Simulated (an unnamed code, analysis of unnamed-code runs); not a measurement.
# Migration in NbPO5 (P4/nmm): V_O hop (2.5 Å), charge +2

How high is the barrier when O changes place in NbPO5 (P4/nmm)? The case: V_O hop (2.5 Å), charge +2, in a cell of 112 host atoms with 1 O taken out.

Main program and level: unnamed code; plane-wave PAW DFT, PBEsol; nudged elastic band between two relaxed defect structures at fixed charge in a uniform background.

## (1) The starting structure

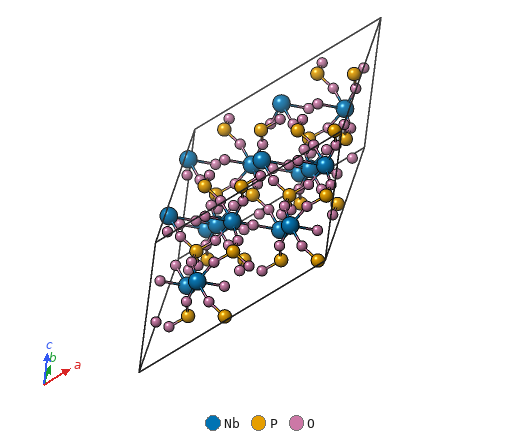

The starting structure, seen slightly off an axis (niobium blue, phosphorus orange, oxygen pink). Bonds to atoms that aren't drawn are left out. Some periodic images of atoms are drawn too.

The cell holds 111 atoms: 16 Nb, 16 P and 79 O. Its edges and angles: a = 15.254 Å, b = 15.254 Å, c = 9.119 Å, α = 53.3°, β = 53.3°, γ = 73.4°. It derives from NbPO5 (space group P4/nmm). Nearest the centre at fractional (0.674, 0.577, 0.248): P91 at 0.89 Å, O103 at 1.24 Å, O101 at 2.17 Å, O107 at 2.18 Å, Nb88 at 2.90 Å, Nb57 at 2.91 Å, O100 at 2.91 Å, O69 at 2.92 Å. The cell carries charge +2.

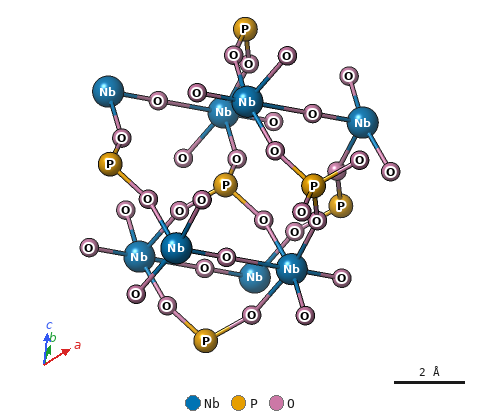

The atoms within 5 Å of the centre.

The cell's shortest repeat is 9.1 Å.

## (2) Relaxation of the start point, charge +2

A barrier is counted from a minimum, so both ends are relaxed first. Small random displacements break the symmetry of the ideal sites, so that the defect can distort if it gains by it. The charge of +2 is set by the electron count, and a uniform background keeps the cell neutral.

Contents of qp2_c112k1s.start/input.yaml:

```yaml
crystal:
  lattice:
    - [0.0, 12.89658248, 8.14630219]
    - [12.89658248, 0.0, 8.14630219]
    - [6.44829124, 6.44829124, 0.0]
  atoms:
    - { symbol: Nb, position: [0.1803453, 0.4303453, 0.63930939] }
    - { symbol: Nb, position: [0.4303453, 0.1803453, 0.13930939] }
[... 5 atom lines left out ...]
    - { symbol: P, position: [0.375, 0.375, 0.75] }
[... 3 atom lines left out ...]
    - { symbol: O, position: [0.47784669, 0.38030474, 0.23939051] }
[... 5 atom lines left out ...]
    - { symbol: O, position: [0.38030474, 0.47784669, 0.73939051] }
[... 1 atom line left out ...]
    - { symbol: O, position: [0.47784669, 0.38030474, 0.54430662] }
[... 9 atom lines left out ...]
    - { symbol: Nb, position: [0.4303453, 0.6803453, 0.13930939] }
[... 1 atom line left out ...]
    - { symbol: Nb, position: [0.3196547, 0.5696547, 0.86069061] }
[... 7 atom lines left out ...]
    - { symbol: O, position: [0.47784669, 0.88030474, 0.23939051] }
[... 1 atom line left out ...]
    - { symbol: O, position: [0.42822938, 0.67822938, 0.64354124] }
[... 1 atom line left out ...]
    - { symbol: O, position: [0.32177062, 0.57177062, 0.35645876] }
[... 4 atom lines left out ...]
    - { symbol: O, position: [0.02215331, 0.61969526, 0.95569338] }
[... 6 atom lines left out ...]
    - { symbol: O, position: [0.36969526, 0.77215331, 0.26060949] }
    - { symbol: Nb, position: [0.6803453, 0.4303453, 0.63930939] }
[... 1 atom line left out ...]
    - { symbol: Nb, position: [0.5696547, 0.3196547, 0.36069061] }
[... 2 atom lines left out ...]
    - { symbol: P, position: [0.875, 0.375, 0.25] }
[... 2 atom lines left out ...]
    - { symbol: O, position: [0.63030474, 0.22784669, 0.54430662] }
    - { symbol: O, position: [0.88030474, 0.47784669, 0.04430662] }
[... 1 atom line left out ...]
    - { symbol: O, position: [0.97784669, 0.38030474, 0.23939051] }
    - { symbol: O, position: [0.67822938, 0.42822938, 0.14354124] }
[... 1 atom line left out ...]
    - { symbol: O, position: [0.57177062, 0.32177062, 0.85645876] }
[... 2 atom lines left out ...]
    - { symbol: O, position: [0.88030474, 0.47784669, 0.73939051] }
[... 3 atom lines left out ...]
    - { symbol: O, position: [0.77215331, 0.36969526, 0.45569338] }
[... 1 atom line left out ...]
    - { symbol: O, position: [0.77215331, 0.36969526, 0.76060949] }
[... 3 atom lines left out ...]
    - { symbol: O, position: [0.86969526, 0.27215331, 0.26060949] }
    - { symbol: Nb, position: [0.6803453, 0.9303453, 0.63930939] }
    - { symbol: Nb, position: [0.9303453, 0.6803453, 0.13930939] }
    - { symbol: Nb, position: [0.5696547, 0.8196547, 0.36069061] }
    - { symbol: Nb, position: [0.8196547, 0.5696547, 0.86069061] }
    - { symbol: P, position: [0.625, 0.625, 0.75] }
[... 1 atom line left out ...]
    - { symbol: P, position: [0.625, 0.625, 0.25] }
    - { symbol: P, position: [0.875, 0.875, 0.75] }
    - { symbol: O, position: [0.63030474, 0.72784669, 0.54430662] }
[... 1 atom line left out ...]
    - { symbol: O, position: [0.72784669, 0.63030474, 0.73939051] }
[... 1 atom line left out ...]
    - { symbol: O, position: [0.67822938, 0.92822938, 0.14354124] }
    - { symbol: O, position: [0.92822938, 0.67822938, 0.64354124] }
    - { symbol: O, position: [0.57177062, 0.82177062, 0.85645876] }
    - { symbol: O, position: [0.82177062, 0.57177062, 0.35645876] }
    - { symbol: O, position: [0.63030474, 0.72784669, 0.23939051] }
[... 1 atom line left out ...]
    - { symbol: O, position: [0.72784669, 0.63030474, 0.04430662] }
    - { symbol: O, position: [0.97784669, 0.88030474, 0.54430662] }
    - { symbol: O, position: [0.52215331, 0.61969526, 0.95569338] }
[... 1 atom line left out ...]
    - { symbol: O, position: [0.52215331, 0.61969526, 0.26060949] }
    - { symbol: O, position: [0.77215331, 0.86969526, 0.76060949] }
    - { symbol: O, position: [0.86969526, 0.77215331, 0.95569338] }
    - { symbol: O, position: [0.61969526, 0.52215331, 0.76060949] }
    - { symbol: O, position: [0.86969526, 0.77215331, 0.26060949] }
total_charge: 2
basis:
  ecutwfc: 420
  xc_grid: 2
hamiltonian:
  xc: pbesol
kpoints:
  mp_grid: { grid: [1, 1, 1], shift: [0.25, 0.25, 0.25] }
scf:
  occupations: { method: fixed }
  max_iter: 100
output:
  forces: true
relax:
  f_tol: 0.02
  max_steps: 70
  random_displacement: { amplitude: 0.03, seed: 5937 }
```

Launch:

```console
$ dft run input.yaml --threads 32 --pin off --max-ram 84787MiB --backend cuda --events-out ev --progress --plain --runs-dir out --max-vram 78GiB
```

Numbers of over 12 decimals in the logs are rounded to 6 here.

The log of the run:

```text
[... repeated set-up lines and file paths are left out, and long positions are rounded to six places ...]
The last accepted step is kept in <dir> (removed where the run ends without a failure and the disk answers)
Engine: dft, aarch64-unknown-linux-gnu
Pseudopotentials: kind: paw
Pseudopotential: Nb, paw, valence charge 13, recommended cutoff 420 eV (normal), Nb.paw
Pseudopotential: P, paw, valence charge 5, recommended cutoff 420 eV (normal), P.paw
Pseudopotential: O, paw, valence charge 6, recommended cutoff 420 eV (normal), O.paw
Functional definition: PBEsol
  exchange = pbesol_x
  correlation = pbesol_c
[...]
Crystal: 111 atoms, lattice volume = 1354.908 Å³
Basis set: ecut = 420 eV, 26531 PW (Γ), exchange–correlation on 216×216×128 points (8 copies of the dense FFT grid, shifted against one another)
Bands: 491, of which v1, the nominal top of the filled ones, is band 380 counted from 1 (379 counted from 0)
Symmetry: 1 space group operations
k-points: 1
Non-local potential: Nb, projectors of the file, l = 0: 3, l = 1: 2, l = 2: 2, l = 3: 1
Non-local potential: P, projectors of the file, l = 0: 2, l = 1: 2, l = 2: 2
Non-local potential: O, projectors of the file, l = 0: 2, l = 1: 2, l = 2: 1
PAW form: soft (Blöchl's): semilocal exchange-correlation on the pseudo side does not see the compensation charge
PAW frozen core: Nb, regenerated for the run's functional, and the local potential with it (the file was generated under x = pbe(κ = 0.804, μ = 0.219515), c = pbe(β = 0.066725))
PAW frozen core: P, regenerated for the run's functional, and the local potential with it (the file was generated under x = pbe(κ = 0.804, μ = 0.219515), c = pbe(β = 0.066725))
PAW frozen core: O, regenerated for the run's functional, and the local potential with it (the file was generated under x = pbe(κ = 0.804, μ = 0.219515), c = pbe(β = 0.066725))
PAW one-centre angular grid: Nb, 590 points (default); XC on 64 Gauss nodes
PAW one-centre angular grid: P, 110 points (default); XC on 64 Gauss nodes
PAW one-centre angular grid: O, 110 points (default); XC on 64 Gauss nodes
Initial density: superposition of atomic densities (neutral atoms scaled as one to the charged cell's electrons: chi_scale 0, normalization atom), corrected by the library's trained network
Initial wavefunctions: pseudopotential atomic-orbital guess
[...]
Functional: x = pbesol(κ = 0.804, μ = 0.123457), c = pbesol(β = 0.046)
SCF iter   1: F=—  HF=-128163.991964 eV  |F-HF|=—  |Δ(HF+E_count)|=         —  Δρ=1.63e-2  dr2=8.94e0  ethr=1.77e-3  ⟨swp⟩=5.0  Hψ=1649  notcnv=0  defer=107
preconditioner: auto → Resta (q_TF=auto, 2.478 Å⁻¹)  ε∞=4.6  [insulator: Δε(μ)=1.366 eV  Ē_g=13.352 eV  n_scr=334 (ndim 8)  ℏωp=25.4 eV  f_vac=0.076  ε∞_Penn≈4.6]
SCF iter   2: F=—  HF=-128162.100342 eV  |F-HF|=—  |Δ(HF+E_count)|=    1.89e0  Δρ=6.75e-3  dr2=1.21e0  ethr=1.18e-3  ⟨swp⟩=3.0  Hψ=815  notcnv=0  defer=109
[...]
SCF iter  18: F=-128161.951420 eV  HF=-128161.951425 eV  |F-HF|=4.82e-6  |Δ(HF+E_count)|=   1.46e-5  Δρ=2.76e-5  dr2=8.23e-6  ethr=1.32e-9  ⟨swp⟩=3.0  Hψ=1507  notcnv=0
SCF 1 converged in 18 iterations: F = -128161.951420 eV  dr2 = 8.23e-6
  greatest PAW one-centre occupation: 0.998 electrons in one spin orbital (limit 2), on the Nb atom at site 0 (counted from 0), in its partial waves of l = 0
relax step   1: F+E_penalty+E_count = -128161.95141985 eV  Δ(F+E_penalty+E_count) = +0.000e0 eV  max|allowed force component| = 2.956e0 eV/Å  Δτ_max = 0.0000 Å  (18 SCF iters, dr2 threshold 1.00e-5 eV, accepted)
[... the SCF cycles and remarks between the steps are left out from here to the last step ...]
relax step   2: F+E_penalty+E_count = -128163.61468024 eV  Δ(F+E_penalty+E_count) = -1.663e0 eV  max|allowed force component| = 3.047e0 eV/Å  Δτ_max = 0.1637 Å  (11 SCF iters, dr2 threshold 1.00e-4 eV, accepted)
relax step   3: F+E_penalty+E_count = -128164.85390321 eV  Δ(F+E_penalty+E_count) = -1.239e0 eV  max|allowed force component| = 2.517e0 eV/Å  Δτ_max = 0.1970 Å  (8 SCF iters, dr2 threshold 1.00e-4 eV, accepted)
relax step   6: F+E_penalty+E_count = -128166.04775117 eV  Δ(F+E_penalty+E_count) = -2.245e-1 eV  max|allowed force component| = 7.946e-1 eV/Å  Δτ_max = 0.1357 Å  (7 SCF iters, dr2 threshold 1.00e-4 eV, accepted)
relax step   9: F+E_penalty+E_count = -128167.61712206 eV  Δ(F+E_penalty+E_count) = -3.375e-1 eV  max|allowed force component| = 7.934e-1 eV/Å  Δτ_max = 0.1124 Å  (7 SCF iters, dr2 threshold 1.00e-4 eV, accepted)
relax step  12: F+E_penalty+E_count = -128167.79605525 eV  Δ(F+E_penalty+E_count) = -3.580e-2 eV  max|allowed force component| = 1.703e-1 eV/Å  Δτ_max = 0.0398 Å  (6 SCF iters, dr2 threshold 1.00e-4 eV, accepted)
[...]
SCF 14 converged in 8 iterations: F = -128167.808337 eV  dr2 = 1.78e-7
[...]
relax step  15: F+E_penalty+E_count = -128167.80921471 eV  Δ(F+E_penalty+E_count) = -8.777e-4 eV  max|allowed force component| = 1.709e-2 eV/Å  Δτ_max = 0.0090 Å  (7 SCF iters, dr2 threshold 1.20e-6 eV, accepted)
[...]
SCF converged after 2 iterations
[...]
- { symbol: O, position: [0.372789, 0.778157, 0.942964] }
    - { symbol: O, position: [0.118015, 0.515352, 0.772153] }
    - { symbol: O, position: [0.366472, 0.772744, 0.254088] }
    - { symbol: Nb, position: [0.691233, 0.425149, 0.650679] }
    - { symbol: Nb, position: [0.936507, 0.183391, 0.134927] }
    - { symbol: Nb, position: [0.569921, 0.319502, 0.363933] }
    - { symbol: Nb, position: [0.820897, 0.068365, 0.865992] }
    - { symbol: P, position: [0.627052, 0.126122, 0.752929] }
    - { symbol: P, position: [0.872687, 0.379392, 0.246393] }
    - { symbol: P, position: [0.624105, 0.121751, 0.259276] }
    - { symbol: P, position: [0.878220, 0.373161, 0.754904] }
    - { symbol: O, position: [0.630627, 0.227338, 0.548695] }
    - { symbol: O, position: [0.877069, 0.482758, 0.042160] }
    - { symbol: O, position: [0.731427, 0.131765, 0.737683] }
    - { symbol: O, position: [0.972602, 0.381697, 0.245763] }
    - { symbol: O, position: [0.678717, 0.427845, 0.144058] }
    - { symbol: O, position: [0.927267, 0.178645, 0.649617] }
    - { symbol: O, position: [0.574886, 0.328252, 0.842856] }
    - { symbol: O, position: [0.819911, 0.067398, 0.366944] }
    - { symbol: O, position: [0.630716, 0.223403, 0.250444] }
    - { symbol: O, position: [0.879016, 0.477348, 0.740864] }
    - { symbol: O, position: [0.728014, 0.125477, 0.056519] }
    - { symbol: O, position: [0.975876, 0.379935, 0.546943] }
    - { symbol: O, position: [0.524410, 0.117883, 0.960962] }
    - { symbol: O, position: [0.766863, 0.376476, 0.449613] }
    - { symbol: O, position: [0.522675, 0.118668, 0.265137] }
    - { symbol: O, position: [0.769570, 0.359218, 0.784681] }
    - { symbol: O, position: [0.620351, 0.017480, 0.467425] }
    - { symbol: O, position: [0.872836, 0.270628, 0.959837] }
    - { symbol: O, position: [0.624571, 0.022338, 0.760183] }
    - { symbol: O, position: [0.869333, 0.275602, 0.256053] }
    - { symbol: Nb, position: [0.702369, 0.946740, 0.608231] }
    - { symbol: Nb, position: [0.929928, 0.676284, 0.145896] }
    - { symbol: Nb, position: [0.567672, 0.823215, 0.352518] }
    - { symbol: Nb, position: [0.816038, 0.572030, 0.858084] }
    - { symbol: P, position: [0.621994, 0.628024, 0.739523] }
    - { symbol: P, position: [0.877122, 0.871802, 0.254278] }
    - { symbol: P, position: [0.620223, 0.703610, 0.092964] }
    - { symbol: P, position: [0.887241, 0.876422, 0.746506] }
    - { symbol: O, position: [0.632142, 0.731230, 0.528854] }
    - { symbol: O, position: [0.879814, 0.974879, 0.052595] }
    - { symbol: O, position: [0.724365, 0.625837, 0.736001] }
    - { symbol: O, position: [0.978700, 0.879374, 0.244843] }
    - { symbol: O, position: [0.677019, 0.930719, 0.136189] }
    - { symbol: O, position: [0.925584, 0.678579, 0.641330] }
    - { symbol: O, position: [0.604022, 0.800149, 0.901849] }
    - { symbol: O, position: [0.816467, 0.568762, 0.362658] }
    - { symbol: O, position: [0.625186, 0.738352, 0.213879] }
    - { symbol: O, position: [0.890766, 0.977847, 0.740599] }
    - { symbol: O, position: [0.721561, 0.644983, 0.017472] }
    - { symbol: O, position: [0.989974, 0.878258, 0.545936] }
    - { symbol: O, position: [0.519005, 0.625871, 0.941904] }
    - { symbol: O, position: [0.773755, 0.868196, 0.461105] }
    - { symbol: O, position: [0.515523, 0.622428, 0.250841] }
    - { symbol: O, position: [0.787626, 0.878841, 0.741031] }
    - { symbol: O, position: [0.871313, 0.770653, 0.960318] }
    - { symbol: O, position: [0.614705, 0.526695, 0.744247] }
    - { symbol: O, position: [0.871347, 0.768406, 0.267291] }
```

The job ended after 15 s (1 × NVIDIA GB200 with 32 threads of Arm Neoverse V2, shared host; peak memory 1.5 GiB).

Relaxation path:

| step | energy less that of the first step (eV) | largest force component (eV/Å) |
| --- | --- | --- |
| 1 | 0.0000 | 2.9556 |
| 3 | -2.9025 | 2.5170 |
| 5 | -3.8718 | 1.1049 |
| 7 | -4.5425 | 1.4458 |
| 9 | -5.6657 | 0.7934 |
| 11 | -5.8088 | 0.5906 |
| 13 | -5.8541 | 0.0851 |
| 15 | -5.8578 | 0.0171 |
| 16 | -5.8578 | 0.0172 |

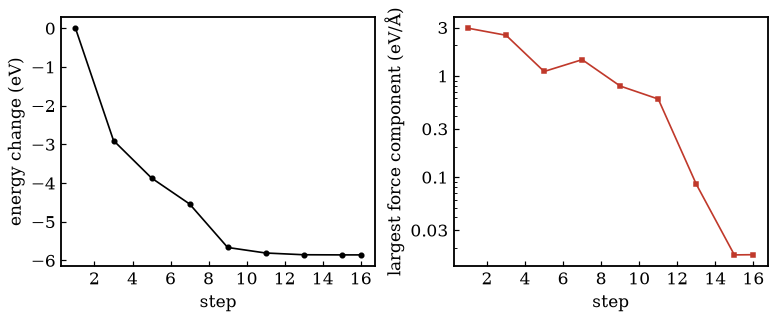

Energy and largest force along the relaxation.

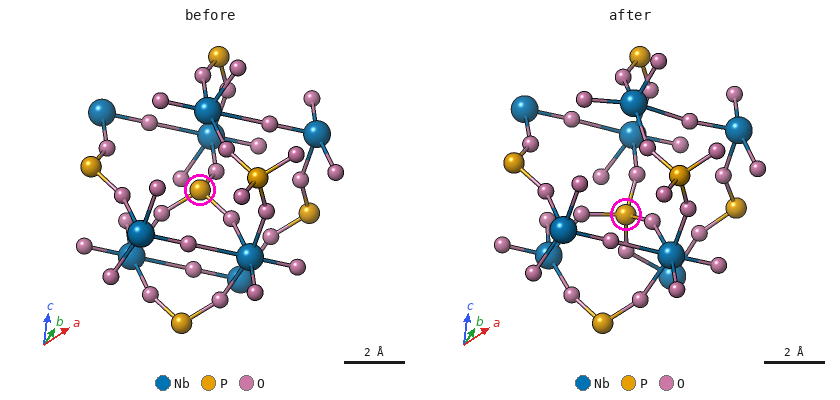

Before and after: the atoms that start within 5 Å of the centre. P91, which moves most, is ringed if it is among them.

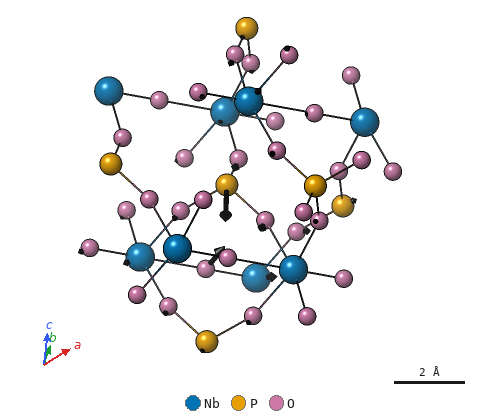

Displacements in the relaxation from the typed sites near the centre, scaled, the mean shift taken out; the longest in the cell stands for 1.23 Å.

The atoms that moved most (Å, from the sites as typed, ahead of the random displacement, the mean shift of all atoms taken out):

| atom | dx | dy | dz | length |
| --- | --- | --- | --- | --- |
| P91 | 0.001 | -1.075 | 0.599 | 1.230 |
| O99 | 0.014 | 0.708 | 0.084 | 0.713 |
| Nb85 | 0.011 | 0.083 | 0.310 | 0.321 |
| O103 | 0.016 | -0.254 | 0.066 | 0.263 |
| O101 | -0.029 | -0.231 | 0.041 | 0.236 |
| Nb57 | 0.006 | 0.213 | 0.044 | 0.218 |
| O108 | -0.009 | 0.073 | 0.198 | 0.211 |
| Nb30 | -0.015 | -0.122 | -0.147 | 0.191 |

Neighbours of O103 at the end:

| atom | distance (Å) |
| --- | --- |
| P91 | 1.529 |
| Nb88 | 1.986 |
| O101 | 2.471 |
| O107 | 2.504 |
| O99 | 2.605 |
| O95 | 2.726 |
| O98 | 2.785 |
| O108 | 2.891 |
| O66 | 2.903 |
| O69 | 2.914 |

Among the atoms that came to bonding distance: O99–P91 1.58 Å (from 3.43).

This step gave:

```yaml
free_energy: -128167.8092 eV
r_m_s_move_of_the_farther_half_of_the_atoms: 0.05497 Å
largest_move_from_the_ideal_geometry_of_this_structure_a_common_shift_of_the_far_atoms_taken_out: 1.251 Å
```

The relaxation gained 5.858 eV and ended with a largest force component of 0.017 eV/Å.

(Continued in part 2 of 3.)

[Logs are printed without paths, hosts, clocks, repeated set-up lines and the standing remarks that a program may print on its own settings, such as how far it seeks lower states.]

[Hosts, paths, dates, database ids (printed as entryN), source tags and the programs' standing remarks are cut or masked in the printed files.]
